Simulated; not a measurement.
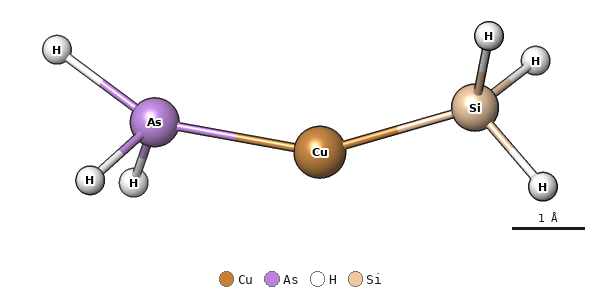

*The structure as given in the input (ball-and-stick view, seen at a tilt). Sticks mark near contacts.*

Bond lengths as drawn: As–Cu 2.43 Å, As–H 1.52 to 1.74 Å, Cu–Si 2.32 Å and H–Si 1.52 Å.

Run report: CuSiAsH6 (charge −1), single-point calculation

System: CuSiAsH6 (Cu(AsH3)(SiH3)), charge −1, multiplicity 2.
Method: UKS PBE-D4/def2-TZVPD.

The geometry comes from this level: PBE0-D4/def2-SVPD.

## Input
```yaml
crystal:
  periodic: [false, false, false]
  atoms:
    - {symbol: Cu, position_ang: [0.456663, 0.089193, -0.085307]}
    - {symbol: As, position_ang: [-0.211435, -0.051718, 2.245158]}
    - {symbol: H, position_ang: [0.701666, -1.059279, 2.924157]}
    - {symbol: H, position_ang: [-1.359226, -0.252782, 3.542518]}
    - {symbol: H, position_ang: [0.368237, 1.147770, 2.976448]}
    - {symbol: Si, position_ang: [0.089501, 0.044584, -2.375792]}
    - {symbol: H, position_ang: [1.264040, 0.403369, -3.276585]}
    - {symbol: H, position_ang: [-0.981863, 0.962387, -2.954390]}
    - {symbol: H, position_ang: [-0.327605, -1.283533, -2.996196]}
basis:
  gaussian: {orbitals: def2-TZVPD, initial_orbitals: start.molden}
total_charge: -1
magnetization: {spin_polarized: true, initial_magnetization: 1}
hamiltonian: {xc: pbe, dispersion: d4}
scf: {omitted_lower_state_checks: [starts]}
output: {orbitals: {seedname: orbitals}}
```

Run on 4 threads of Arm Neoverse V2, 95 GiB of memory available, shared host.

Launched with:
```bash
dft run in.yaml --threads 4 --pin off --events-out ev --progress --plain --max-ram 3916MiB
```

## What the program printed
```
Functional definition: PBE
  name "PBE"
  cite "Perdew, Burke & Ernzerhof, Phys. Rev. Lett. 77, 3865 (1996) doi:10.1103/PhysRevLett.77.3865"
  parent pbe
  parameter kappa = 0.804
  parameter beta = 0.06672455060314922
  exchange = pbe_x(kappa = kappa, mu = beta*pi^2/3)
  correlation = pbe_c(beta = beta)
these checks for a lower state are left out or cut short: starts
1457 factors; their error is unknown
mean field evaluation 1: about -113438.1794 eV, gradient 8.9e0 eV
mean field evaluation 2: about -113438.3701 eV, gradient 3.1e-1 eV
mean field evaluation 4: about -113438.3452 eV, gradient 7.4e-2 eV
mean field evaluation 8: about -113438.3452 eV, gradient 1.7e-5 eV
mean field -113438.34522503 eV, -4168.7822957476 hartree, gradient 1.7e-5 eV, S^2 0.754459; 0 other end points of the search recorded, 0 dependent functions left out
reference -113438.34529606 eV, -4168.7822983580 hartree; 42, 41 occupied and 157, 158 virtual orbitals, 1457 factors
Total energy: -113438.56309141 eV, -4168.7903021894 hartree
Checks for a lower state left out: starts
```

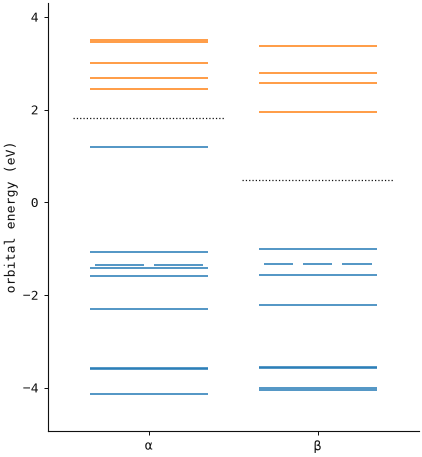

*Orbital energies near the frontier for α and β spins; the dotted line parts filled from empty levels, and levels within 0.02 eV of each other stand side by side.*

α: highest filled 1.20 eV, lowest empty 2.45 eV, 1.25 eV apart; β: highest filled −1.01 eV, lowest empty 1.96 eV, 2.97 eV apart.

## Key numbers

| quantity | value |
| --- | --- |
| outcome | converged |
| total energy | −113438.5631 eV |
| mean-field energy | −113438.3453 eV |
| dispersion energy | −0.2178 eV |
| ⟨S²⟩ | 0.754 |
| SCF solution under orbital rotations | stable |
| HOMO (either spin) | 1.20 eV |
| LUMO (either spin) | 1.96 eV |
| wall time | 4.5 s (CPU time 17 s) |
| peak memory | 0.37 GiB |

## Remarks

The highest filled orbital lies above zero: either the extra electron isn't bound at this level, or the self-interaction error of the functional lifts the level.
